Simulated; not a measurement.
**Charge state −2 of V_Si-H in SiO2 (P3_121)**

Aim: the structure, spin and electronic states of V_Si-H in SiO2 (P3_121) with charge −2. The model is a cell of 72 host atoms with 1 Si taken out and 1 H put in.

Main program and level: unnamed code; plane-wave PAW DFT, r2SCAN and HSE06; relaxation of a defect supercell at fixed charge in a uniform background.

**1. Starting point**

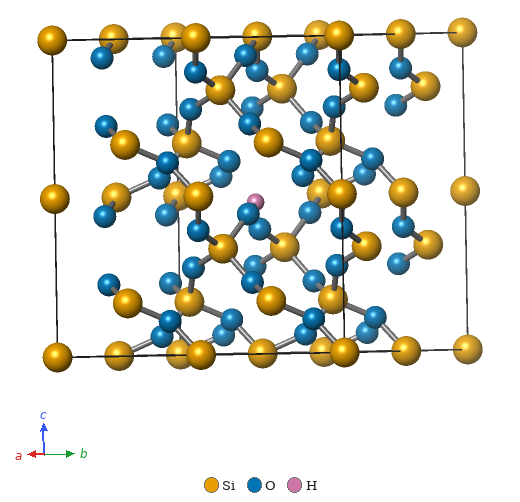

The starting structure, seen slightly off an axis (silicon orange, oxygen blue, hydrogen pink). Bonds to atoms that aren't drawn are left out. Some periodic images of atoms are drawn too.

The cell holds 72 atoms: 23 Si, 48 O and 1 H. Cell: a = 9.842 Å, b = 9.842 Å, c = 10.833 Å, α = 90.0°, β = 90.0°, γ = 120.0°. It derives from SiO2 (space group P3_121). Nearest the centre at fractional (0.266, 0.266, 0.500): H72 at 0.61 Å, O9 at 1.61 Å, O13 at 1.61 Å, O4 at 1.62 Å, O15 at 1.62 Å, Si11 at 3.06 Å, Si2 at 3.06 Å, Si29 at 3.06 Å. The cell carries charge −2.

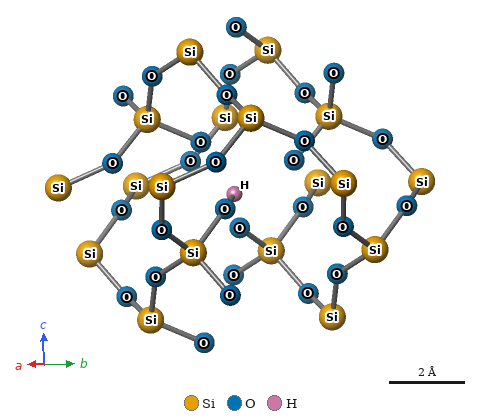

The atoms within 5 Å of the centre.

As a file:

```xyz
72
Lattice="9.8422 0.0000 0.0000 -4.9211 8.5236 0.0000 0.0000 0.0000 10.8331" Properties=species:S:1:pos:R:3 pbc="T T T"
Si    1.3066    2.2631    0.0000
Si   -1.1539    1.9987    3.6110
Si    2.3079    0.0000    1.8055
O     0.3072    1.7610    4.2497
O     0.7818    3.6474    0.6387
O    -1.0891    3.1152    2.4442
O     1.3715    1.1466    1.1668
O     3.2424    0.6144    2.9723
O     2.7678    2.5008    4.7778
Si   -1.1539    1.9987    9.0276
Si    2.3079    0.0000    7.2220
O     0.3072    1.7610    9.6663
O     0.7818    3.6474    6.0552
O    -1.0891    3.1152    7.8608
O     1.3715    1.1466    6.5833
O     3.2424    0.6144    8.3889
O     2.7678    2.5008   10.1944
Si   -1.1539    6.5249    0.0000
Si   -3.6145    6.2605    3.6110
Si   -0.1527    4.2618    1.8055
O    -2.1533    6.0228    4.2497
O    -1.6787    7.9092    0.6387
O    -3.5496    7.3770    2.4442
O    -1.0891    5.4084    1.1668
O     0.7818    4.8762    2.9723
O     0.3072    6.7626    4.7778
Si   -1.1539    6.5249    5.4165
Si   -3.6145    6.2605    9.0276
Si   -0.1527    4.2618    7.2220
O    -2.1533    6.0228    9.6663
O    -1.6787    7.9092    6.0552
O    -3.5496    7.3770    7.8608
O    -1.0891    5.4084    6.5833
O     0.7818    4.8762    8.3889
O     0.3072    6.7626   10.1944
Si    6.2277    2.2631    0.0000
Si    3.7672    1.9987    3.6110
Si    7.2290    0.0000    1.8055
O     5.2283    1.7610    4.2497
O     5.7029    3.6474    0.6387
O     3.8320    3.1152    2.4442
O     6.2926    1.1466    1.1668
O     8.1635    0.6144    2.9723
O     7.6889    2.5008    4.7778
Si    6.2277    2.2631    5.4165
Si    3.7672    1.9987    9.0276
Si    7.2290    0.0000    7.2220
O     5.2283    1.7610    9.6663
O     5.7029    3.6474    6.0552
O     3.8320    3.1152    7.8608
O     6.2926    1.1466    6.5833
O     8.1635    0.6144    8.3889
O     7.6889    2.5008   10.1944
Si    3.7672    6.5249    0.0000
Si    1.3066    6.2605    3.6110
Si    4.7684    4.2618    1.8055
O     2.7678    6.0228    4.2497
O     3.2424    7.9092    0.6387
O     1.3715    7.3770    2.4442
O     3.8320    5.4084    1.1668
O     5.7029    4.8762    2.9723
O     5.2283    6.7626    4.7778
Si    3.7672    6.5249    5.4165
Si    1.3066    6.2605    9.0276
Si    4.7684    4.2618    7.2220
O     2.7678    6.0228    9.6663
O     3.2424    7.9092    6.0552
O     1.3715    7.3770    7.8608
O     3.8320    5.4084    6.5833
O     5.7029    4.8762    8.3889
O     5.2283    6.7626   10.1944
H     1.8617    2.3532    5.1734
```

Known beforehand: the electronic dielectric constant, (2.49, 2.49, 2.52), and the static one, (4.64, 4.64, 4.86), computed on the host (DFPT, PBEsol, on the r2SCAN cell), and a cell off the functional's own equilibrium shifts the ionic part.

The cell's shortest repeat is 9.8 Å.

The run is spin-polarised, with the moment locked to 1 μB.

**2. Geometry, r2SCAN**

Each atom starts 0.05 Å or so off its site in a random direction. Forces are taken at one point at (¼, ¼, ¼). The cell holds 2 electrons more than the neutral one, with a uniform background that keeps it neutral on the whole. The electron count is odd, so at least one spin is unpaired; this run locks the moment at 1 μB.

The input, qm2_M1.relax/input.yaml:

```yaml
crystal:
  lattice:
    - [4.92110207, 0.0, 0.0]
    - [-2.46055103, 4.2617994, 0.0]
    - [0.0, 0.0, 5.41653476]
  atoms:
    - { symbol: Si, position: [0.531029, 0.531029, 0.0] }
    - { symbol: Si, position: [0.0, 0.468971, 0.666667] }
    - { symbol: Si, position: [0.468971, 0.0, 0.333333] }
    - { symbol: O, position: [0.269038, 0.413213, 0.784584] }
    - { symbol: O, position: [0.586787, 0.855825, 0.117918] }
    - { symbol: O, position: [0.144175, 0.730962, 0.451251] }
    - { symbol: O, position: [0.413213, 0.269038, 0.215416] }
    - { symbol: O, position: [0.730962, 0.144175, 0.548749] }
    - { symbol: O, position: [0.855825, 0.586787, 0.882082] }
  supercell: [2, 2, 2]
  defects:
    - { vacancy: 9 }
    - { interstitial: { symbol: H, position: [0.327192, 0.276084, 0.477557] } }
total_charge: -2
basis:
  ecutwfc: 500
  xc_grid: 2
hamiltonian:
  xc: r2scan
  pseudopotentials: { kind: paw, paw: { folder: soft_1 } }
kpoints:
  mp_grid: { grid: [1, 1, 1], shift: [0.25, 0.25, 0.25] }
magnetization:
  spin_polarized: true
  initial_magnetization: 1
  spin_locking: { lock_magnetization: hard }
scf:
  occupations: { method: fixed }
  max_iter: 80
output:
  forces: true
  charged_corrections:
    epsilon: [2.49, 2.49, 2.52]
    static_epsilon: [4.64, 4.64, 4.86]
    defect_position: [0.265514, 0.265514, 0.5]
relax:
  f_tol: 0.02
  max_steps: 60
  random_displacement: { amplitude: 0.05, seed: 6447 }
checkpoint:
  write: "../qm2_M1.relax.run"
  compress: false
  write_wavefunctions: true
  write_every: 100000
```

Started as:

```sh
dft run input.yaml --threads 4 --pin off --max-ram 14131MiB --backend cpu --events-out ev --progress --plain --runs-dir out
```

Numbers of over 12 decimals in the logs are rounded to 6 here.

Output:

```text
[... repeated set-up lines and file paths are left out, and long positions are rounded to six places ...]
Warning: This run holds its total moment fixed (magnetization.spin_locking.lock_magnetization: hard) and mixes its density by anderson or broyden (scf.mixing.algorithm, typed or taken by auto). [...]
Engine: dft, aarch64-unknown-linux-gnu
Pseudopotentials: kind: paw
Pseudopotential: Si, paw, valence charge 4, recommended cutoff 500 eV (meta_gga), soft_1/Si.paw
Pseudopotential: O, paw, valence charge 6, recommended cutoff 500 eV (meta_gga), soft_1/O.paw
Pseudopotential: H, paw, valence charge 1, recommended cutoff 500 eV (meta_gga), soft_1/H.paw
Functional definition: r2SCAN
  parameter k0 = 0.174
  parameter k1 = 0.065
  parameter a1 = 4.9479
  exchange = r2scan_x(k0 = k0, k1 = k1, a1 = a1)
  correlation = r2scan_c
Crystal: 72 atoms, lattice volume = 908.797 Å³
Basis set: ecut = 500 eV, 23025 PW (Γ), exchange–correlation on 144×144×160 points (8 copies of the dense FFT grid, shifted against one another)
Bands: 264, of which v1, the nominal top of the filled ones, is band 192 counted from 1 (191 counted from 0)
Symmetry: 1 space group operations
k-points: 1
Non-local potential: Si, projectors of the file, l = 0: 2, l = 1: 2, l = 2: 1
Non-local potential: O, projectors of the file, l = 0: 2, l = 1: 2, l = 2: 1
Non-local potential: H, projectors of the file, l = 0: 2, l = 1: 1
PAW form: soft (Blöchl's): semilocal exchange-correlation on the pseudo side does not see the compensation charge
PAW frozen core: Si, regenerated for the run's functional (the file was generated under x = pbe(κ = 0.804, μ = 0.219515), c = pbe(β = 0.066725))
PAW frozen core: O, regenerated for the run's functional (the file was generated under x = pbe(κ = 0.804, μ = 0.219515), c = pbe(β = 0.066725))
PAW one-centre angular grid: Si, 302 points (default); XC on 160 Gauss nodes
PAW one-centre angular grid: O, 302 points (default); XC on 160 Gauss nodes
PAW one-centre angular grid: H, 302 points (default); XC on 160 Gauss nodes
Initial density: superposition of atomic densities (chi_scale 0.1, normalization cell, long waves kept (reshape's long-wave potential 0.24 eV rms))
Starting moments: Σ|m| = 1 μB on 72 of 72 sites
Initial wavefunctions: pseudopotential atomic-orbital guess
Functional: x = r2scan, c = r2scan; τ floored in thin density (d = 2e-4 eV/Å³)
SCF iter   1: F=—  HF=-42097.166927 eV  |F-HF|=—  |Δ(HF+E_count)|=         —  Δρ=6.13e-2 (↑6.02e-2 ↓6.13e-2)  dr2=1.23e2  dr2_τ=3.80e0  dr2_m=6.42e-1  M=1.000 μB ∫|m|=1.050 μB  β_m=1.20  ethr=3.10e-3  ⟨swp⟩=6.0  Hψ=1726  notcnv=0  defer=138
preconditioner: auto → Resta (q_TF=auto, 2.362 Å⁻¹)  ε∞=2.6  [insulator: Δε(μ)=0.115 eV  Ē_g=18.924 eV  n_scr=212 (ndim 8)  ℏωp=24.1 eV  f_vac=0.007  ε∞_Penn≈2.6]
spin=Collinear: Resta preconditioning applied to the charge; magnetization (m = ρ↑ − ρ↓) channel mixes plain (no charge-response kernel on spin).
SCF iter   2: F=—  HF=-42075.156351 eV  |F-HF|=—  |Δ(HF+E_count)|=    2.20e1  Δρ=3.06e-2 (↑3.06e-2 ↓3.04e-2)  dr2=3.22e1  dr2_τ=3.70e-1  dr2_m=5.86e-3  M=1.000 μB ∫|m|=1.125 μB  β_m=1.20  ethr=3.10e-3  ⟨swp⟩=3.0  Hψ=941  notcnv=0  defer=140  κ⁻¹=1.0e0(r=1)
SCF iter   3: F=—  HF=-42073.922253 eV  |F-HF|=—  |Δ(HF+E_count)|=    1.23e0  Δρ=2.33e-2 (↑1.60e-2 ↓2.33e-2)  dr2=7.93e0  dr2_τ=1.59e-1  dr2_m=5.89e-1  M=1.000 μB ∫|m|=1.224 μB  β_m=1.20  ethr=3.10e-3  ⟨swp⟩=3.0  Hψ=851  notcnv=0  defer=139  κ⁻¹=1.0e-1(r=2)
SCF iter   4: F=—  HF=-42074.126962 eV  |F-HF|=—  |Δ(HF+E_count)|=   2.05e-1  Δρ=1.46e-2 (↑1.31e-2 ↓1.46e-2)  dr2=4.21e0  dr2_τ=6.29e-2  dr2_m=4.01e-2  M=1.000 μB ∫|m|=1.165 μB  β_m=1.20  ethr=2.07e-3  ⟨swp⟩=2.0  Hψ=839  notcnv=0  defer=140  κ⁻¹=1.9e-2(r=3)
SCF iter   5: F=—  HF=-42074.736050 eV  |F-HF|=—  |Δ(HF+E_count)|=   6.09e-1  Δρ=2.06e-2 (↑7.13e-3 ↓2.06e-2)  dr2=5.18e0  dr2_τ=1.21e-1  dr2_m=8.10e-1  M=1.000 μB ∫|m|=1.219 μB  β_m=1.20  ethr=1.10e-3  ⟨swp⟩=3.0  Hψ=694  notcnv=0  defer=141  κ⁻¹=8.3e-3(r=4)
SCF iter   6: F=—  HF=-42074.652252 eV  |F-HF|=—  |Δ(HF+E_count)|=   8.38e-2  Δρ=1.26e-2 (↑5.40e-3 ↓1.26e-2)  dr2=2.16e0  dr2_τ=4.03e-2  dr2_m=2.55e-1  M=1.000 μB ∫|m|=1.154 μB  β_m=1.20  ethr=1.10e-3  ⟨swp⟩=2.0  Hψ=836  notcnv=0  defer=141  κ⁻¹=2.8e-3(r=5)
SCF iter   7: F=—  HF=-42074.689215 eV  |F-HF|=—  |Δ(HF+E_count)|=   3.70e-2  Δρ=8.90e-3 (↑2.47e-3 ↓8.90e-3)  dr2=1.03e0  dr2_τ=1.93e-2  dr2_m=1.57e-1  M=1.000 μB ∫|m|=1.144 μB  β_m=1.20  ethr=5.63e-4  ⟨swp⟩=3.0  Hψ=769  notcnv=0  defer=141  κ⁻¹=9.5e-4(r=6)
SCF iter   8: F=—  HF=-42074.681944 eV  |F-HF|=—  |Δ(HF+E_count)|=   7.27e-3  Δρ=4.31e-3 (↑1.29e-3 ↓4.31e-3)  dr2=2.46e-1  dr2_τ=5.74e-3  dr2_m=3.62e-2  M=1.000 μB ∫|m|=1.127 μB  β_m=1.20  ethr=2.68e-4  ⟨swp⟩=2.0  Hψ=764  notcnv=0  defer=141  κ⁻¹=8.1e-4(r=7)
SCF iter   9: F=—  HF=-42074.687793 eV  |F-HF|=—  |Δ(HF+E_count)|=   5.85e-3  Δρ=1.10e-3 (↑7.56e-4 ↓1.10e-3)  dr2=1.72e-2  dr2_τ=3.51e-4  dr2_m=1.07e-3  M=1.000 μB ∫|m|=1.123 μB  β_m=1.20  ethr=6.43e-5  ⟨swp⟩=2.0  Hψ=765  notcnv=0  defer=141  κ⁻¹=5.9e-5(r=8)
SCF iter  10: F=—  HF=-42074.692369 eV  |F-HF|=—  |Δ(HF+E_count)|=   4.58e-3  Δρ=6.86e-4 (↑4.87e-4 ↓6.86e-4)  dr2=6.54e-3  dr2_τ=1.20e-4  dr2_m=4.88e-4  M=1.000 μB ∫|m|=1.123 μB  β_m=1.20  ethr=4.48e-6  ⟨swp⟩=3.0  Hψ=691  notcnv=0  defer=141  κ⁻¹=4.5e-5(r=8)
SCF iter  11: F=—  HF=-42074.695901 eV  |F-HF|=—  |Δ(HF+E_count)|=   3.53e-3  Δρ=2.82e-4 (↑1.61e-4 ↓2.82e-4)  dr2=1.07e-3  dr2_τ=1.50e-5  dr2_m=9.75e-5  M=1.000 μB ∫|m|=1.121 μB  β_m=1.20  ethr=1.71e-6  ⟨swp⟩=2.0  Hψ=689  notcnv=0  defer=141  κ⁻¹=2.3e-5(r=8)
SCF iter  12: F=—  HF=-42074.696238 eV  |F-HF|=—  |Δ(HF+E_count)|=   3.37e-4  Δρ=2.40e-4 (↑9.77e-5 ↓2.40e-4)  dr2=7.67e-4  dr2_τ=1.06e-5  dr2_m=8.90e-5  M=1.000 μB ∫|m|=1.121 μB  β_m=1.20  ethr=2.79e-7  ⟨swp⟩=2.0  Hψ=684  notcnv=0  defer=141  κ⁻¹=2.9e-6(r=8)
SCF iter  13: F=—  HF=-42074.696322 eV  |F-HF|=—  |Δ(HF+E_count)|=   8.43e-5  Δρ=8.87e-5 (↑4.52e-5 ↓8.87e-5)  dr2=1.17e-4  dr2_τ=1.51e-6  dr2_m=1.03e-5  M=1.000 μB ∫|m|=1.121 μB  β_m=1.20  ethr=2.00e-7  ⟨swp⟩=2.0  Hψ=550  notcnv=0  defer=141  κ⁻¹=2.5e-6(r=8)
SCF iter  14: F=—  HF=-42074.696340 eV  |F-HF|=—  |Δ(HF+E_count)|=   1.82e-5  Δρ=2.95e-5 (↑2.20e-5 ↓2.95e-5)  dr2=1.53e-5  dr2_τ=1.73e-7  dr2_m=7.50e-7  M=1.000 μB ∫|m|=1.121 μB  β_m=1.20  ethr=3.05e-8  ⟨swp⟩=3.0  Hψ=696  notcnv=0  defer=141  κ⁻¹=9.1e-7(r=8)
SCF iter  15: F=—  HF=-42074.696344 eV  |F-HF|=—  |Δ(HF+E_count)|=   4.16e-6  Δρ=1.97e-5 (↑1.09e-5 ↓1.97e-5)  dr2=5.44e-6  dr2_τ=9.57e-8  dr2_m=6.69e-7  M=1.000 μB ∫|m|=1.121 μB  β_m=1.20  ethr=2.61e-9  ⟨swp⟩=4.0  Hψ=1257  notcnv=0  κ⁻¹=4.7e-6(r=8)
[...]
SCF iter   3: F=—  HF=-42078.904321 eV  |F-HF|=—  |Δ(HF+E_count)|=   1.96e-5  Δρ=9.69e-5 (↑6.79e-5 ↓9.69e-5)  dr2=1.46e-4  dr2_τ=2.67e-6  dr2_m=9.58e-6  M=1.000 μB ∫|m|=1.120 μB  β_m=1.20  ethr=5.81e-8  ⟨swp⟩=2.0  Hψ=543  notcnv=0  defer=136  κ⁻¹=9.2e-2(r=2)
SCF iter   4: F=—  HF=-42078.904332 eV  |F-HF|=—  |Δ(HF+E_count)|=   1.12e-5  Δρ=6.69e-5 (↑5.63e-5 ↓6.69e-5)  dr2=9.26e-5  dr2_τ=1.07e-6  dr2_m=1.36e-6  M=1.000 μB ∫|m|=1.120 μB  β_m=1.20  ethr=3.82e-8  ⟨swp⟩=2.0  Hψ=683  notcnv=0  defer=136  κ⁻¹=9.4e-3(r=3)
SCF iter   5: F=—  HF=-42078.905077 eV  |F-HF|=—  |Δ(HF+E_count)|=   7.45e-4  Δρ=9.50e-5 (↑2.83e-5 ↓9.50e-5)  dr2=1.05e-4  dr2_τ=2.60e-6  dr2_m=1.77e-5  M=1.000 μB ∫|m|=1.120 μB  β_m=1.20  ethr=2.42e-8  ⟨swp⟩=2.5  Hψ=686  notcnv=0  defer=136  κ⁻¹=1.8e-3(r=4)
SCF iter   6: F=—  HF=-42078.905074 eV  |F-HF|=—  |Δ(HF+E_count)|=   3.20e-6  Δρ=1.27e-5 (↑1.17e-5 ↓1.27e-5)  dr2=2.86e-6  dr2_τ=5.76e-8  dr2_m=1.74e-7  M=1.000 μB ∫|m|=1.120 μB  β_m=1.20  ethr=2.42e-8  ⟨swp⟩=2.5  Hψ=686  notcnv=0  defer=136  κ⁻¹=5.3e-4(r=5)
SCF iter   7: F=—  HF=-42078.905074 eV  |F-HF|=—  |Δ(HF+E_count)|=   4.30e-7  Δρ=7.78e-6 (↑7.01e-6 ↓7.78e-6)  dr2=1.09e-6  dr2_τ=1.89e-8  dr2_m=3.12e-8  M=1.000 μB ∫|m|=1.120 μB  β_m=1.20  ethr=7.46e-10  ⟨swp⟩=3.0  Hψ=689  notcnv=0  defer=136  κ⁻¹=2.5e-4(r=6)
SCF iter   8: F=—  HF=-42078.905074 eV  |F-HF|=—  |Δ(HF+E_count)|=   2.93e-7  Δρ=2.25e-6 (↑1.94e-6 ↓2.25e-6)  dr2=1.02e-7  dr2_τ=2.31e-9  dr2_m=2.58e-9  M=1.000 μB ∫|m|=1.120 μB  β_m=1.20  ethr=2.84e-10  ⟨swp⟩=2.0  Hψ=687  notcnv=0  defer=136  κ⁻¹=3.7e-5(r=7)
SCF iter   9: F=-42078.905074 eV  HF=-42078.905074 eV  |F-HF|=2.03e-8  |Δ(HF+E_count)|=   5.93e-8  Δρ=1.10e-6 (↑1.04e-6 ↓1.10e-6)  dr2=2.54e-8  dr2_τ=5.53e-10  dr2_m=4.91e-10  M=1.000 μB ∫|m|=1.120 μB  ethr=2.61e-11  ⟨swp⟩=4.0  Hψ=1303  notcnv=0
SCF 16 converged in 9 iterations: F = -42078.905074 eV  dr2 = 2.54e-8
relax step  16: F+E_penalty+E_count = -42078.90507440 eV  Δ(F+E_penalty+E_count) = -3.158e-4 eV  max|allowed force component| = 1.709e-2 eV/Å  Δτ_max = 0.0055 Å  (9 SCF iters, accepted)
NSCF: frozen V_eff on 1 k-points
the band table was solved once a step of the walk had ended and its energy, with any forces and stress, was formed, with the checks that follow a solve (2879 applications of the Hamiltonian). They found nothing against the state; [...]
iter 1 solved again at ethr=6.63e-12 eV; its pass at ethr=3.10e-3 eV (dr2=2.54e-8 eV) is discarded
SCF iter   1: F=—  HF=-42078.905074 eV  |F-HF|=—  |Δ(HF+E_count)|=         —  Δρ=1.10e-6 (↑1.04e-6 ↓1.10e-6)  dr2=2.54e-8  dr2_τ=5.52e-10  dr2_m=4.92e-10  M=1.000 μB ∫|m|=1.120 μB  β_m=1.20  ethr=6.63e-12  ⟨swp⟩=1.0  Hψ=1468  notcnv=0
SCF iter   2: F=-42078.905074 eV  HF=-42078.905074 eV  |F-HF|=1.29e-8  |Δ(HF+E_count)|=   9.79e-9  Δρ=7.86e-7 (↑7.58e-7 ↓7.86e-7)  dr2=1.49e-8  dr2_τ=2.50e-10  dr2_m=1.78e-11  M=1.000 μB ∫|m|=1.120 μB  ethr=6.63e-12  ⟨swp⟩=2.5  Hψ=918  notcnv=0
SCF 17 converged in 2 iterations: F = -42078.905074 eV  dr2 = 1.49e-8
NSCF: frozen V_eff on 1 k-points
the band table was solved once a step of the walk had ended and its energy, with any forces and stress, was formed, with the checks that follow a solve (1836 applications of the Hamiltonian). They found nothing against the state; [...]
SCF converged after 2 iterations
Stability not checked: this state was not tested for a lower state beside it, because the mixer in use, unlike msr1, does not test its closes by its own steps (another_mixer; see scf.mixing.algorithm and scf.lower_state_search)
Magnetization: 1.0000 μB (192.0000 up, 191.0000 down)
Absolute magnetization: 1.1206 μB (∫|ρ↑−ρ↓|, with the PAW one-centre terms)
Spin contamination: 0.0071 ħ² per cell (⟨S²⟩ above its minimum at these occupations)
Per-site moments (μB) at R_I (Å): [(5.320752510932891e-7, 0.663961), (0.000245243, 0.654896), (-2.2342078704308618e-5, 0.662179), [... 69 left out ...]
Free energy (F): -42078.905074 eV
Harris-Foulkes:  -42078.905074 eV  (|F-HF|=1.29e-8)
Internal energy: -42078.905074 eV  (E = F + TS)
E sigma→0 (E₀):  -42078.905074 eV
Fermi energy:    3.775016 (↑ 3.685316, ↓ 3.775016) eV
--- Per-component energies (eV) ---
  E_band       = -1974.520701
  E_kinetic    = 9376.060566
  E_local      = -23389.667030  (includes V_loc(G=0)·N_el)
  E_nonlocal   = 2975.808719
  E_hartree    = 8570.998905
  E_xc         = -4689.360882
  E_vxc        = -6201.602277  (∫ρ·V_xc dr)
  E_paw        = -19884.558652  (= ΣΔE_a)
  E_vpaw       = -2266.246917  (= ΣTr[D̂ρ^β])
  E_aug_tail   = 0.013529  (compensation charges beyond the density's cutoff)
  E_vtau       = 389.115099  (kinetic-family band-sum trace: ∫τ·v_τ [+ j·A + Jᵃ·Aᵃ] dr)
  E_ewald      = -15034.909095
  E_core_change = -3.291135  (= ΣΔE_core)
  E_smearing   = -0.000000  (= −TS)
  E_closure    = -0.000000  (closes the sum)
  E_deformation_potential = -23.215707  (in the stress; not in F)
  Σ components = -42078.905074   (vs F -42078.905074, Δ=0.00e0)
--- Forces (eV/Å), atoms counted from 1 ---
  atom   1  Si    -0.00170848    -0.00142977    -0.00640325
  atom   2  Si     0.00880511    -0.00527421    -0.00166572
  [... 1 atom left out ...]
  atom   4  O     -0.00179148     0.00131609    -0.00334323
  [... 4 atoms left out ...]
  atom   9  O      0.00193764    -0.00533618    -0.01219181
  [... 1 atom left out ...]
  atom  11  Si    -0.00015729    -0.00246107     0.00160845
  [... 1 atom left out ...]
  atom  13  O     -0.00704061     0.00706246     0.01053275
  [... 1 atom left out ...]
  atom  15  O     -0.00251302    -0.00118910    -0.00133683
  [... 13 atoms left out ...]
  atom  29  Si     0.01165646     0.00500266    -0.01707947
  [... 7 atoms left out ...]
  atom  37  Si     0.00704032     0.00441567     0.00022628
  [... 6 atoms left out ...]
  atom  44  O      0.00325704     0.00196161     0.00079802
  [... 27 atoms left out ...]
  atom  72  H     -0.00265236    -0.00062260     0.00533923
  max |Σ_I F_I| component: 1.45e-3 eV/Å
--- Charged-cell corrections in eV (Makov–Payne, q = -2.000 e, ε = [4.640, 4.640, 4.860]) ---
  F (periodic)     = -42078.905074  (uncorrected; the corrections below are reported, never added to it)
  E_corr1          = +1.791898  (monopole, q²α_M/2ε̄L, of the cell on which ε is isotropic)
  F Makov-Payne    = -42077.113176  (F + E_corr1; no measured alignment; for a localised charge, not one spread in a band: unchecked)
  no potential alignment in this run, which stands beside a crystal: run the host's input off dft write-host-input, and read the two finished runs by dft place-levels (neither reads a slab, a wire or a sheet, whose cell leaves a vacuum)
--- Band table (eV) ---
  k-point 0 ↑: bands = ["-18.5884", "-18.4234", "-18.4034", "-18.3577", [... 256 left out ...] "14.7012", "14.7804", "14.8214", "14.8563"]
  k-point 0 ↓: bands = ["-18.5878", "-18.4220", "-18.4023", "-18.3569", [... 256 left out ...] "14.7134", "14.7907", "14.8359", "14.8614"]
--- Relaxed structure (16 steps of the walk, 15 accepted, 0 SCFs on fresh bases) ---
  F+E_penalty+E_count = -42078.90507440 eV   max|allowed force component| = 1.709e-2 eV/Å
  atoms:
    - { symbol: Si, position: [0.261952, 0.262501, -0.000718] }
    - { symbol: Si, position: [0.008560, 0.218548, 0.344803] }
    [... 1 atom left out ...]
    - { symbol: O, position: [0.131529, 0.168206, 0.387167] }
    [... 4 atoms left out ...]
    - { symbol: O, position: [0.464648, 0.321724, 0.459792] }
    [... 1 atom left out ...]
    - { symbol: Si, position: [0.218657, 0.005757, 0.656558] }
    [... 1 atom left out ...]
    - { symbol: O, position: [0.323277, 0.465543, 0.539118] }
    [... 1 atom left out ...]
    - { symbol: O, position: [0.171024, 0.130607, 0.613173] }
    [... 13 atoms left out ...]
    - { symbol: Si, position: [0.249893, 0.503676, 0.650822] }
    [... 7 atoms left out ...]
    - { symbol: Si, position: [0.502653, 0.248323, 0.344845] }
    [... 6 atoms left out ...]
    - { symbol: O, position: [0.931110, 0.280395, 0.448280] }
    [... 27 atoms left out ...]
    - { symbol: H, position: [0.391816, 0.363228, 0.485018] }
```

Run time: 12 min. Hardware: 4 threads of Arm Neoverse V2, shared host; peak memory 3.6 GiB; 47 min of CPU time.

[end of part 1 of 2]

[Logs are printed without paths, hosts, clocks, repeated set-up lines and the standing remarks that a program may print on its own settings, such as how far it seeks lower states.]

[Hosts, paths, dates, database ids (printed as entryN), source tags and the programs' standing remarks are cut or masked in the printed files.]

[A defect's name tells the site on which it was built; relaxed atoms can leave that site.]

[For some hosts the program warned that the k-mesh of the response run may be too coarse for force constants and the static dielectric constant; such warnings are not shown here.]
